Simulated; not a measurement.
# The band structure of CuI

CuI in the hexagonal space group P6₃mc; a = 4.131 Å and c = 6.812 Å. The bands below were computed with LDA (a plane-wave cutoff of 420 eV and 9 × 9 × 4 k-points). Dots are the computed points. Zero is the top of the valence band.

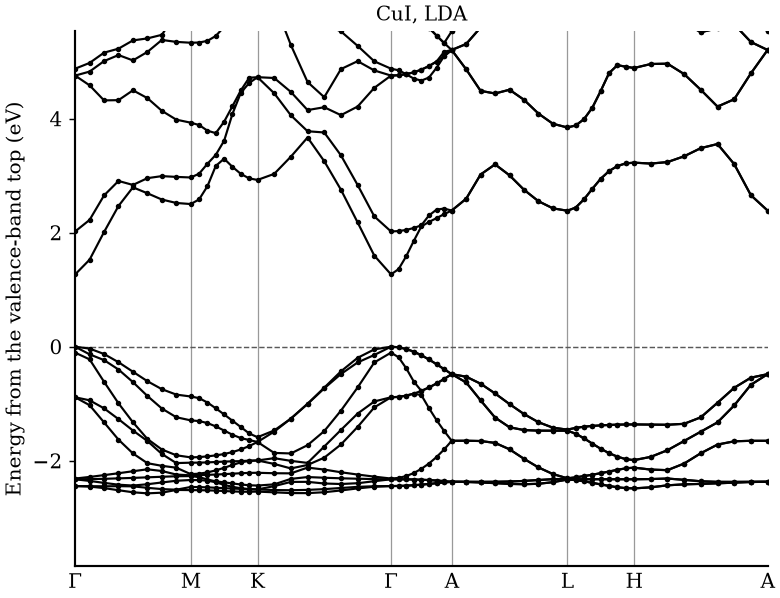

Both band edges lie at Γ on this path. The smallest gap on the path, 1.27 eV, is a vertical one to within 0.01 eV. The top valence bands (10 of them) reach down to −2.6 eV. Gaps from LDA tend to fall short of measured ones, often by a third or more. Spin–orbit coupling is left out; with I in the crystal it would split and shift some of these bands, gaps included. This is not the usual form of CuI, which has the space group F4̄3m.

Wall times of the underlying runs (LDA, CuI, 4 atoms, k-mesh 9×9×4, cutoff 420 eV), all on 2 threads of Intel Xeon Platinum 8488C (Sapphire Rapids), shared host:

| run | dense mesh | wall time |
| --- | --- | --- |
| cell relaxation | – | 20 s |
| SCF, dense-mesh levels and bands, from a saved state | 12×12×6 | 18 s |
